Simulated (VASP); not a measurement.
# Electron bands of SnS

SnS, cubic, space group Fm3̄m (No. 225); a = 5.800 Å. These bands were computed with TB-mBJ in VASP (a plane-wave cutoff of 350 eV and 6 × 6 × 6 k-points). Dots are the computed points. Zero is the top of the valence band.

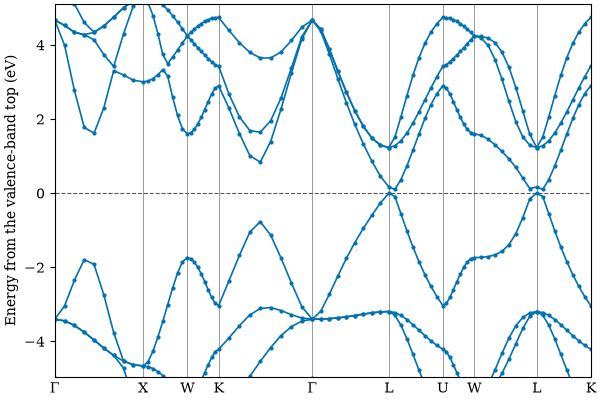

## Questions

1. Where on the path does the valence band peak?
2. Where does the lowest empty state lie?
3. Is the gap on this path direct, and how large is it?

## Answers

1. At L.
2. Between L and U (about 11 % of the way from L).
3. Indirect, 0.10 eV; the smallest vertical gap is 0.17 eV.

No spin–orbit coupling is included, which for Sn changes the bands noticeably.

The run (VASP, SCF and bands, TB-mBJ, SnS, 2 atoms, k-mesh 6×6×6, cutoff 350 eV) took 66 s on 4 MPI ranks of AMD EPYC 7R43 (Zen 3), shared host.
